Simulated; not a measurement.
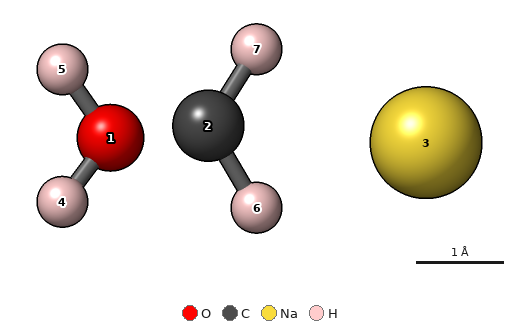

The structure (ball-and-stick view, seen on its broad side; atoms are numbered from 1 in the order of the input). Sticks mark near contacts.

**Single-point calculation, with input and output: CH4NaO (charge +1)**

System: CH4NaO, charge +1.
Method: RKS PBE-D4/def2-TZVPP.

The geometry comes from this level: PBE0-D4/def2-TZVP.

The program's output:
```
Functional definition: PBE
  name "PBE"
  cite "Perdew, Burke & Ernzerhof, Phys. Rev. Lett. 77, 3865 (1996) doi:10.1103/PhysRevLett.77.3865"
  parent pbe
  parameter kappa = 0.804
  parameter beta = 0.06672455060314922
  exchange = pbe_x(kappa = kappa, mu = beta*pi^2/3)
  correlation = pbe_c(beta = beta)
844 factors; their error is unknown
mean field evaluation 1: about -7531.2711 eV, gradient 1.0e2 eV
mean field evaluation 2: about -7436.7374 eV, gradient 2.0e2 eV
mean field evaluation 4: about -7550.7390 eV, gradient 9.1e0 eV
mean field evaluation 8: about -7550.9581 eV, gradient 1.9e-1 eV
mean field evaluation 16: about -7550.9452 eV, gradient 1.6e-4 eV
mean field -7550.94515117 eV, -277.4921160912 hartree, gradient 3.6e-5 eV, S^2 0.000000; 0 other end points of the search recorded, 0 dependent functions left out
reference -7550.94523313 eV, -277.4921191030 hartree; 14, 14 occupied and 136, 136 virtual orbitals, 844 factors
Total energy: -7551.04650988 eV, -277.4958409550 hartree
```

This output came from the following input.

The input:
```yaml
crystal:
  periodic: [false, false, false]
  atoms:
    - {symbol: O, position_ang: [-0.719100, -0.176533, -0.667209]}
    - {symbol: C, position_ang: [0.210273, 0.524516, 0.502461]}
    - {symbol: Na, position_ang: [2.342029, -1.607691, 0.754023]}
    - {symbol: H, position_ang: [-1.602762, -0.193130, -0.268349]}
    - {symbol: H, position_ang: [-0.771081, 0.509495, -1.350500]}
    - {symbol: H, position_ang: [0.183038, -0.286461, 1.256608]}
    - {symbol: H, position_ang: [1.177173, 0.554985, -0.037290]}
basis:
  gaussian: {orbitals: def2-TZVPP}
total_charge: 1
hamiltonian: {xc: pbe, dispersion: d4}
```

Run as:
```bash
dft run in.yaml --threads 2 --pin off --events-out ev --progress --plain --max-ram 4352MiB
```

Results in brief:

| quantity | value |
| --- | --- |
| outcome | converged |
| total energy | −7551.0465 eV |
| mean-field energy | −7550.9452 eV |
| dispersion energy | −0.1013 eV |
| SCF solution under orbital rotations | stable |
| hardware | 2 threads of Arm Neoverse V1, 95 GiB of memory available, shared host |
| wall time | 2 s (CPU time 3.5 s) |
| peak memory | 0.15 GiB |
